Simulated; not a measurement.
# Charge state −1 of H_i (antibonding, by C) in C (Fd-3m)

Aim: the structure, spin and electronic states of H_i (antibonding, by C) in C (Fd-3m) with charge −1. The model is a cell of 128 host atoms with 1 H put in.

Calculated with an electronic-structure code; plane-wave PAW DFT, PBEsol; relaxation and single points of a defect supercell at fixed charge in a uniform background.

## Step 1: Set-up

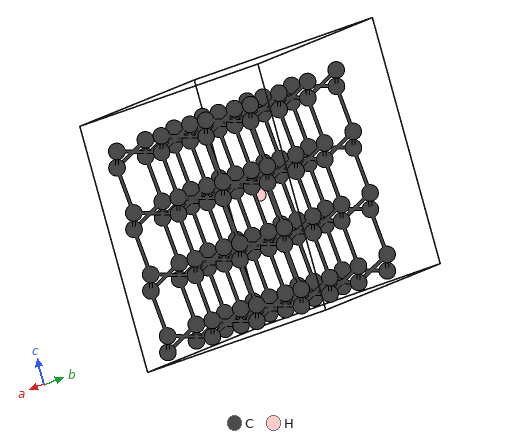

The cell as given, slightly off an axis (carbon dark grey, hydrogen pink).

The cell holds 129 atoms: 128 C and 1 H. Cell: a = 10.052 Å, b = 10.052 Å, c = 10.052 Å, α = 60.0°, β = 60.0°, γ = 60.0°. It derives from C (space group Fd-3m). Nearest the centre at fractional (0.634, 0.455, 0.455): H129 at 0.00 Å, C85 at 1.10 Å, C86 at 1.57 Å, C78 at 1.57 Å, C84 at 1.57 Å, C117 at 1.74 Å, C115 at 1.74 Å, C109 at 1.74 Å. The cell carries charge −1.

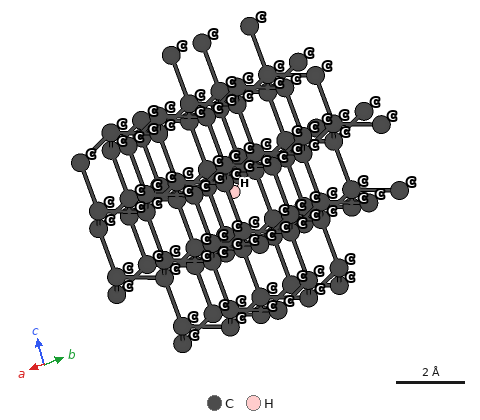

The atoms within 5 Å of the centre.

The host's dielectric constants go in as inputs: 5.87 for the electrons alone, 5.87 with the ions, from a response run on this crystal (DFPT, PBEsol) at that run's own cell.

The cell's shortest repeat is 10.1 Å.

## Step 2: Geometry, PBEsol

Each atom starts 0.05 Å or so off its site in a random direction: a symmetric start keeps its symmetry, and would miss off-centre moves and Jahn–Teller distortions. Forces are taken at one point at (¼, ¼, ¼). The cell holds 1 electron more than the neutral one, with a uniform background that keeps it neutral on the whole.

File qm1.relax/input.yaml:

```yaml
crystal:
  lattice:
    - [0.0, 7.107606, 7.107606]
    - [7.107606, 0.0, 7.107606]
    - [7.107606, 7.107606, 0.0]
  atoms:
    - { symbol: C, position: [0.0, 0.0, 0.0] }
    - { symbol: C, position: [0.0625, 0.0625, 0.0625] }
[... 8 atom lines left out ...]
    - { symbol: C, position: [0.0, 0.25, 0.25] }
    - { symbol: C, position: [0.0625, 0.3125, 0.3125] }
    - { symbol: C, position: [0.0, 0.25, 0.5] }
[... 5 atom lines left out ...]
    - { symbol: C, position: [0.0, 0.5, 0.25] }
[... 26 atom lines left out ...]
    - { symbol: C, position: [0.3125, 0.3125, 0.5625] }
[... 1 atom line left out ...]
    - { symbol: C, position: [0.3125, 0.3125, 0.8125] }
[... 3 atom lines left out ...]
    - { symbol: C, position: [0.3125, 0.5625, 0.3125] }
    - { symbol: C, position: [0.25, 0.5, 0.5] }
    - { symbol: C, position: [0.3125, 0.5625, 0.5625] }
    - { symbol: C, position: [0.25, 0.5, 0.75] }
    - { symbol: C, position: [0.3125, 0.5625, 0.8125] }
[... 3 atom lines left out ...]
    - { symbol: C, position: [0.3125, 0.8125, 0.3125] }
    - { symbol: C, position: [0.25, 0.75, 0.5] }
    - { symbol: C, position: [0.3125, 0.8125, 0.5625] }
[... 9 atom lines left out ...]
    - { symbol: C, position: [0.5625, 0.0625, 0.8125] }
[... 3 atom lines left out ...]
    - { symbol: C, position: [0.5625, 0.3125, 0.3125] }
    - { symbol: C, position: [0.5, 0.25, 0.5] }
    - { symbol: C, position: [0.5625, 0.3125, 0.5625] }
    - { symbol: C, position: [0.5, 0.25, 0.75] }
    - { symbol: C, position: [0.5625, 0.3125, 0.8125] }
[... 1 atom line left out ...]
    - { symbol: C, position: [0.5625, 0.5625, 0.0625] }
    - { symbol: C, position: [0.5, 0.5, 0.25] }
    - { symbol: C, position: [0.5625, 0.5625, 0.3125] }
    - { symbol: C, position: [0.5, 0.5, 0.5] }
    - { symbol: C, position: [0.5625, 0.5625, 0.5625] }
    - { symbol: C, position: [0.5, 0.5, 0.75] }
    - { symbol: C, position: [0.5625, 0.5625, 0.8125] }
[... 1 atom line left out ...]
    - { symbol: C, position: [0.5625, 0.8125, 0.0625] }
    - { symbol: C, position: [0.5, 0.75, 0.25] }
    - { symbol: C, position: [0.5625, 0.8125, 0.3125] }
    - { symbol: C, position: [0.5, 0.75, 0.5] }
    - { symbol: C, position: [0.5625, 0.8125, 0.5625] }
[... 7 atom lines left out ...]
    - { symbol: C, position: [0.8125, 0.0625, 0.5625] }
[... 4 atom lines left out ...]
    - { symbol: C, position: [0.75, 0.25, 0.25] }
    - { symbol: C, position: [0.8125, 0.3125, 0.3125] }
    - { symbol: C, position: [0.75, 0.25, 0.5] }
    - { symbol: C, position: [0.8125, 0.3125, 0.5625] }
    - { symbol: C, position: [0.75, 0.25, 0.75] }
[... 2 atom lines left out ...]
    - { symbol: C, position: [0.8125, 0.5625, 0.0625] }
    - { symbol: C, position: [0.75, 0.5, 0.25] }
    - { symbol: C, position: [0.8125, 0.5625, 0.3125] }
    - { symbol: C, position: [0.75, 0.5, 0.5] }
    - { symbol: C, position: [0.8125, 0.5625, 0.5625] }
[... 4 atom lines left out ...]
    - { symbol: C, position: [0.75, 0.75, 0.25] }
[... 5 atom lines left out ...]
    - { symbol: H, position: [0.634029, 0.455324, 0.455324] }
  host:
    repeats: [4, 4, 4]
    atoms:
      - { symbol: C, position: [0.0, 0.0, 0.0] }
      - { symbol: C, position: [0.25, 0.25, 0.25] }
total_charge: -1
basis:
  ecutwfc: 420
  xc_grid: 2
hamiltonian:
  xc: pbesol
kpoints:
  mp_grid: { grid: [1, 1, 1], shift: [0.25, 0.25, 0.25] }
scf:
  occupations: { method: fixed }
  max_iter: 60
output:
  forces: true
  charged_corrections:
    epsilon: 5.87
    static_epsilon: 5.87
    defect_position: [0.634029, 0.455324, 0.455324]
relax:
  f_tol: 0.02
  max_steps: 80
  random_displacement: { amplitude: 0.05, seed: 636 }
checkpoint:
  write: "../qm1.relax.run"
  compress: false
  write_wavefunctions: true
  write_every: 100000
```

Run with:

```bash
$ dft run input.yaml --threads 8 --pin off --max-ram 22609MiB --backend cpu --events-out ev --progress --plain --runs-dir out
```

Numbers of over 12 decimals in the logs are rounded to 6 here.

What it wrote:

```text
[... repeated set-up lines and file paths are left out, and long positions are rounded to six places ...]
Engine: dft, aarch64-unknown-linux-gnu
Pseudopotentials: kind: paw
Pseudopotential: C, paw, valence charge 4, recommended cutoff 420 eV (normal), C.paw
Pseudopotential: H, paw, valence charge 1, recommended cutoff 420 eV (normal), H.paw
Functional definition: PBEsol
  exchange = pbesol_x
  correlation = pbesol_c
Crystal: 129 atoms, lattice volume = 718.125 Å³
Basis set: ecut = 420 eV, 14163 PW (Γ), exchange–correlation on 144×144×144 points (8 copies of the dense FFT grid, shifted against one another)
Bands: 386, of which v1, the nominal top of the filled ones, is band 257 counted from 1 (256 counted from 0)
Symmetry: 1 space group operations
k-points: 1
Non-local potential: C, projectors of the file, l = 0: 2, l = 1: 2, l = 2: 1
Non-local potential: H, projectors of the file, l = 0: 2, l = 1: 1
PAW form: soft (Blöchl's): semilocal exchange-correlation on the pseudo side does not see the compensation charge
PAW frozen core: C, regenerated for the run's functional, and the local potential with it (the file was generated under x = pbe(κ = 0.804, μ = 0.219515), c = pbe(β = 0.066725))
PAW one-centre angular grid: C, 110 points (default); XC on 64 Gauss nodes
PAW one-centre angular grid: H, 110 points (default); XC on 64 Gauss nodes
Initial density: superposition of atomic densities (neutral atoms scaled as one to the charged cell's electrons: chi_scale 0, normalization atom), corrected by the library's trained network
Initial wavefunctions: pseudopotential atomic-orbital guess
Functional: x = pbesol(κ = 0.804, μ = 0.123457), c = pbesol(β = 0.046)
SCF iter   1: F=—  HF=-31555.012686 eV  |F-HF|=—  |Δ(HF+E_count)|=         —  Δρ=1.76e-2  dr2=4.28e0  ethr=1.77e-3  ⟨swp⟩=5.0  Hψ=1310  notcnv=0  defer=121
preconditioner: auto → Resta (q_TF=auto, 2.580 Å⁻¹)  ε∞=4.4  [insulator: Δε(μ)=1.756 eV  Ē_g=17.096 eV  n_scr=180 (ndim 8)  ℏωp=31.4 eV  f_vac=0.000  ε∞_Penn≈4.4]
SCF iter   2: F=—  HF=-31554.090917 eV  |F-HF|=—  |Δ(HF+E_count)|=   9.22e-1  Δρ=7.08e-3  dr2=3.64e-1  ethr=8.32e-4  ⟨swp⟩=2.0  Hψ=399  notcnv=0  defer=125
SCF iter   3: F=—  HF=-31553.989426 eV  |F-HF|=—  |Δ(HF+E_count)|=   1.01e-1  Δρ=2.07e-3  dr2=2.03e-2  ethr=7.08e-5  ⟨swp⟩=3.0  Hψ=652  notcnv=0  defer=127
SCF iter   4: F=—  HF=-31553.986126 eV  |F-HF|=—  |Δ(HF+E_count)|=   3.30e-3  Δρ=5.13e-4  dr2=1.34e-3  ethr=3.95e-6  ⟨swp⟩=2.0  Hψ=524  notcnv=0  defer=127
SCF iter   5: F=—  HF=-31553.985395 eV  |F-HF|=—  |Δ(HF+E_count)|=   7.31e-4  Δρ=1.16e-4  dr2=6.32e-5  ethr=2.61e-7  ⟨swp⟩=3.0  Hψ=524  notcnv=0  defer=123
SCF iter   6: F=-31553.985411 eV  HF=-31553.985411 eV  |F-HF|=3.82e-7  |Δ(HF+E_count)|=   1.59e-5  Δρ=3.11e-5  dr2=4.05e-6  ethr=1.95e-9  ⟨swp⟩=4.0  Hψ=950  notcnv=0
SCF 1 converged in 6 iterations: F = -31553.985411 eV  dr2 = 4.05e-6
  greatest PAW one-centre occupation: 0.660 electrons in one spin orbital (limit 2), on the C atom at site 53 (counted from 0), in its partial waves of l = 0
relax step   1: F+E_penalty+E_count = -31553.98541101 eV  Δ(F+E_penalty+E_count) = +0.000e0 eV  max|allowed force component| = 4.564e0 eV/Å  Δτ_max = 0.0000 Å  (6 SCF iters, dr2 threshold 1.00e-5 eV, accepted)
[... the SCF cycles and remarks between the steps are left out from here to the last step ...]
relax step   2: F+E_penalty+E_count = -31560.76298001 eV  Δ(F+E_penalty+E_count) = -6.778e0 eV  max|allowed force component| = 2.439e0 eV/Å  Δτ_max = 0.1710 Å  (5 SCF iters, dr2 threshold 1.00e-4 eV, accepted)
relax step   3: F+E_penalty+E_count = -31562.52221484 eV  Δ(F+E_penalty+E_count) = -1.759e0 eV  max|allowed force component| = 8.972e-1 eV/Å  Δτ_max = 0.1301 Å  (5 SCF iters, dr2 threshold 1.00e-4 eV, accepted)
relax step   4: F+E_penalty+E_count = -31562.62583811 eV  Δ(F+E_penalty+E_count) = -1.036e-1 eV  max|allowed force component| = 1.943e-1 eV/Å  Δτ_max = 0.0660 Å  (5 SCF iters, dr2 threshold 1.00e-4 eV, accepted)
relax step   5: F+E_penalty+E_count = -31562.61978943 eV  Δ(F+E_penalty+E_count) = +6.049e-3 eV  max|allowed force component| = 5.398e-1 eV/Å  Δτ_max = 0.0564 Å  (5 SCF iters, dr2 threshold 2.36e-6 eV, rejected (line search))
relax step   6: F+E_penalty+E_count = -31562.63565762 eV  Δ(F+E_penalty+E_count) = -9.820e-3 eV  max|allowed force component| = 6.331e-2 eV/Å  Δτ_max = 0.0215 Å  (6 SCF iters, accepted)
relax step   7: F+E_penalty+E_count = -31562.63618218 eV  Δ(F+E_penalty+E_count) = -5.246e-4 eV  max|allowed force component| = 2.034e-2 eV/Å  Δτ_max = 0.0034 Å  (5 SCF iters, accepted)
SCF iter   1: F=—  HF=-31562.637011 eV  |F-HF|=—  |Δ(HF+E_count)|=         —  Δρ=8.84e-5  dr2=4.43e-5  ethr=9.39e-8  ⟨swp⟩=5.0  Hψ=670  notcnv=0  defer=120
SCF iter   2: F=—  HF=-31562.636236 eV  |F-HF|=—  |Δ(HF+E_count)|=   7.75e-4  Δρ=4.12e-5  dr2=6.92e-6  ethr=8.62e-9  ⟨swp⟩=2.0  Hψ=445  notcnv=0  defer=120
SCF iter   3: F=—  HF=-31562.636234 eV  |F-HF|=—  |Δ(HF+E_count)|=   2.23e-6  Δρ=8.57e-6  dr2=4.15e-7  ethr=1.35e-9  ⟨swp⟩=2.0  Hψ=455  notcnv=0  defer=120
SCF iter   4: F=-31562.636234 eV  HF=-31562.636234 eV  |F-HF|=1.10e-8  |Δ(HF+E_count)|=   1.02e-7  Δρ=2.01e-6  dr2=2.65e-8  ethr=1.95e-11  ⟨swp⟩=4.0  Hψ=962  notcnv=0
SCF 8 converged in 4 iterations: F = -31562.636234 eV  dr2 = 2.65e-8
relax step   8: F+E_penalty+E_count = -31562.63623393 eV  Δ(F+E_penalty+E_count) = -5.176e-5 eV  max|allowed force component| = 4.991e-3 eV/Å  Δτ_max = 0.0010 Å  (4 SCF iters, accepted)
NSCF: frozen V_eff on 1 k-points
the band table was solved once a step of the walk had ended and its energy, with any forces and stress, was formed, with the checks that follow a solve (1831 applications of the Hamiltonian). They found nothing against the state; [...]
SCF converged after 4 iterations
Free energy (F): -31562.636234 eV
Harris-Foulkes:  -31562.636234 eV  (|F-HF|=1.10e-8)
Internal energy: -31562.636234 eV  (E = F + TS)
E sigma→0 (E₀):  -31562.636234 eV
Fermi energy:    15.986065 eV
--- Per-component energies (eV) ---
  E_band       = 2298.347047
  E_kinetic    = 11900.009631
  E_local      = -7780.410569  (includes V_loc(G=0)·N_el)
  E_nonlocal   = 3431.964633
  E_hartree    = 1692.773134
  E_xc         = -6229.216498
  E_vxc        = -7758.926642  (∫ρ·V_xc dr)
  E_paw        = -12212.030525  (= ΣΔE_a)
  E_vpaw       = -879.835587  (= ΣTr[D̂ρ^β])
  E_aug_tail   = -0.000467  (compensation charges beyond the density's cutoff)
  E_ewald      = -22368.426437
  E_core_change = 2.700865  (= ΣΔE_core)
  E_smearing   = -0.000000  (= −TS)
  E_closure    = -0.000000  (closes the sum)
  E_deformation_potential = -21.845256  (in the stress; not in F)
  Σ components = -31562.636234   (vs F -31562.636234, Δ=0.00e0)
--- Forces (eV/Å), atoms counted from 1 ---
  atom   1  C     -0.00025145     0.00047905     0.00042306
  atom   2  C     -0.00046915    -0.00023775     0.00005783
  [... 75 atoms left out ...]
  atom  78  C      0.00003323     0.00044987     0.00001584
  [... 5 atoms left out ...]
  atom  84  C      0.00034582     0.00064636     0.00034821
  atom  85  C      0.00287576    -0.00023143     0.00047386
  atom  86  C     -0.00168762    -0.00097637    -0.00053893
  [... 22 atoms left out ...]
  atom 109  C      0.00023133     0.00086618     0.00058139
  atom 110  C      0.00008373    -0.00143847     0.00014144
  [... 4 atoms left out ...]
  atom 115  C      0.00038163     0.00024685     0.00103184
  atom 116  C      0.00022326    -0.00002873    -0.00188155
  atom 117  C      0.00070484     0.00060603     0.00056156
  [... 11 atoms left out ...]
  atom 129  H     -0.00499116     0.00006353    -0.00026821
  max |Σ_I F_I| component: 1.61e-5 eV/Å
--- Charged-cell corrections in eV (Makov–Payne, q = -1.000 e, ε = 5.870) ---
  F (periodic)     = -31562.636234  (uncorrected; the corrections below are reported, never added to it)
  E_corr1          = +0.395600  (monopole, q²α_M/2εL)
  F Makov-Payne    = -31562.240634  (F + E_corr1; no measured alignment; for a localised charge, not one spread in a band: unchecked)
  no potential alignment in this run, which stands beside a crystal: run the host's input off dft write-host-input, and read the two finished runs by dft place-levels (neither reads a slab, a wire or a sheet, whose cell leaves a vacuum)
--- Band table (eV) ---
  k-point 0: bands = ["-8.1114", "-7.2457", "-6.7299", "-6.6637", [... 378 left out ...] "24.4688", "24.4761", "24.4855", "24.4935"]
--- Relaxed structure (8 steps of the walk, 7 accepted, 0 SCFs on fresh bases) ---
  F+E_penalty+E_count = -31562.63623393 eV   max|allowed force component| = 4.991e-3 eV/Å
  atoms:
    - { symbol: C, position: [-0.000306, -0.000404, 0.000224] }
    - { symbol: C, position: [0.062272, 0.062150, 0.062779] }
    [... 75 atoms left out ...]
    - { symbol: C, position: [0.563868, 0.305475, 0.565491] }
    [... 5 atoms left out ...]
    - { symbol: C, position: [0.563867, 0.564864, 0.306101] }
    - { symbol: C, position: [0.538440, 0.486580, 0.487208] }
    - { symbol: C, position: [0.563652, 0.564615, 0.565245] }
    [... 22 atoms left out ...]
    - { symbol: C, position: [0.752246, 0.244514, 0.501551] }
    - { symbol: C, position: [0.813525, 0.310769, 0.564278] }
    [... 4 atoms left out ...]
    - { symbol: C, position: [0.752247, 0.500923, 0.245141] }
    - { symbol: C, position: [0.813526, 0.563651, 0.311396] }
    - { symbol: C, position: [0.752240, 0.501129, 0.501757] }
    [... 11 atoms left out ...]
    - { symbol: H, position: [0.673668, 0.441033, 0.441655] }
```

It took 85 s on 8 threads of Arm Neoverse V2, shared host; peak memory 1.9 GiB; 7.6 min of CPU time.

Step by step:

| step | energy less that of the first step (eV) | largest force component (eV/Å) |
| --- | --- | --- |
| 1 | 0.0000 | 4.5636 |
| 2 | -6.7776 | 2.4393 |
| 3 | -8.5368 | 0.8972 |
| 4 | -8.6404 | 0.1943 |
| 5 | -8.6344 | 0.5398 |
| 6 | -8.6502 | 0.0633 |
| 7 | -8.6508 | 0.0203 |
| 8 | -8.6508 | 0.0050 |

Relaxation step 5 was tried and not accepted.

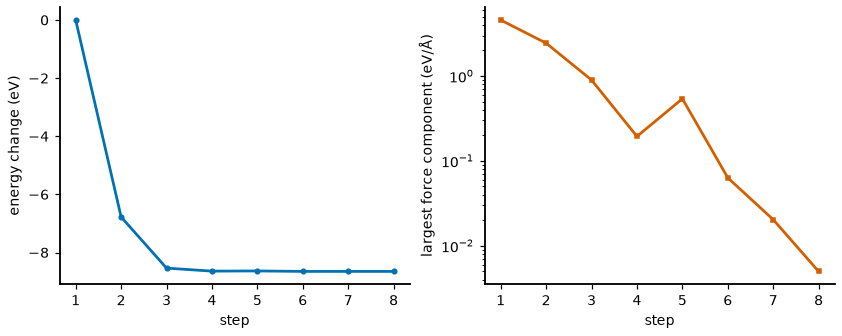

Energy and largest force along the relaxation.

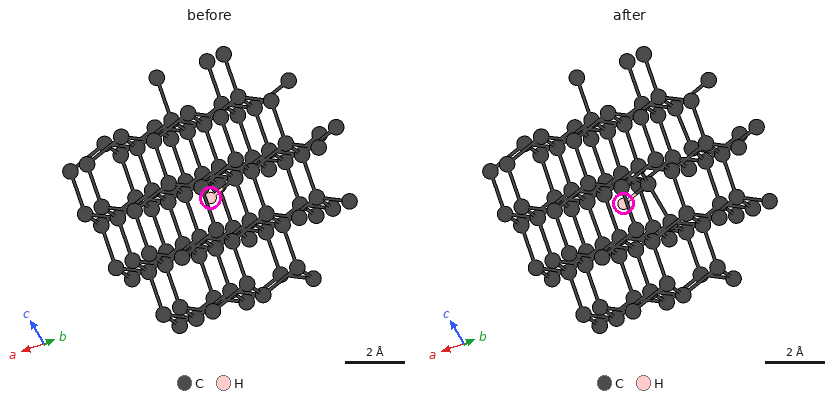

Before and after: the atoms that start within 5 Å of the centre. H129, which moves most, is ringed if it is among them.

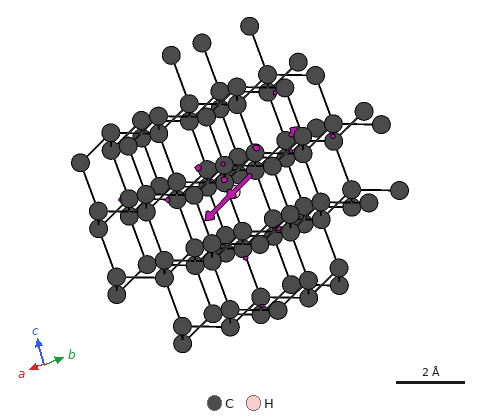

Displacements in the relaxation from the typed sites near the centre, exaggerated, the mean shift taken out; the longest in the cell stands for 0.32 Å.

The atoms that moved most (Å, from the sites as typed, ahead of the random displacement, the mean shift of all atoms taken out):

| atom | dx | dy | dz | length |
| --- | --- | --- | --- | --- |
| H129 | -0.195 | 0.182 | 0.182 | 0.323 |
| C85 | -0.183 | 0.180 | 0.180 | 0.313 |
| C54 | 0.075 | -0.068 | -0.068 | 0.122 |
| C84 | -0.025 | -0.038 | 0.029 | 0.054 |
| C78 | -0.025 | 0.029 | -0.038 | 0.054 |
| C86 | 0.038 | 0.025 | 0.025 | 0.052 |
| C117 | 0.024 | 0.026 | 0.026 | 0.044 |
| C115 | -0.025 | -0.021 | 0.025 | 0.041 |

The largest force component ends at 0.0050 eV/Å, within the tolerance of 0.02 eV/Å. The energy fell by 8.65 eV, counted from the randomly displaced start.

Neighbours of H129 at the end:

| atom | distance (Å) |
| --- | --- |
| C85 | 1.110 |
| C115 | 1.617 |
| C109 | 1.617 |
| C117 | 1.635 |
| C84 | 1.749 |
| C78 | 1.749 |
| C86 | 1.762 |
| C108 | 1.853 |
| C116 | 1.868 |
| C110 | 1.868 |

(Continued in part 2 of 2.)

[Logs are printed without paths, hosts, clocks, repeated set-up lines and the standing remarks that a program may print on its own settings, such as how far it seeks lower states.]

[Hosts, paths, dates, database ids (printed as entryN), source tags and the programs' standing remarks are cut or masked in the printed files.]

[A defect's name tells the site on which it was built; relaxed atoms can leave that site.]

[For some hosts the program warned that the k-mesh of the response run may be too coarse for force constants and the static dielectric constant; such warnings are not shown here.]
